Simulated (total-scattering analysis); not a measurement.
# Amorphous CdTe: structure factor

Amorphous CdTe at 300 K, in a periodic box of 600 atoms; classical molecular dynamics, Stillinger-Weber II-VI potential (Zhou et al., Phys. Rev. B 88, 085309 (2013)). The density is 5.71 g/cm³. All curves are averages over 8.4 ps. How it was made: 600 atoms placed at random at 6.23 g/cm³, melted at 2600 K for 8 ps, cooled at 100 K/ps. So fast a quench leaves no time for crystals.

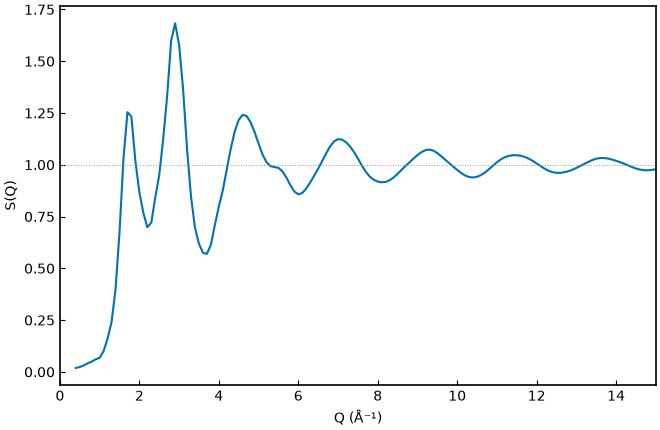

The highest peak, about 1.7, stands at 2.89 Å⁻¹. The curve is the one for X-rays. A smaller peak comes before it, at 1.7 Å⁻¹. Further peaks follow at 4.6 and 7.0 Å⁻¹, lower and lower as S(Q) settles to 1. Beyond 6 Å⁻¹ the maxima of the curve follow one another every 2.23 Å⁻¹ or so. Such a ripple comes from one sharp distance of about 2π/2.23 = 2.8 Å: the nearest Cd–Te pairs, 2.85 Å apart.

Unless a measurement is named, the values are calculated.

Run time: 46 s on 1 thread of Intel Xeon 6975P-C (Granite Rapids), shared host (LAMMPS, dynamics of 58172 steps in all, CdTe, 600 atoms).
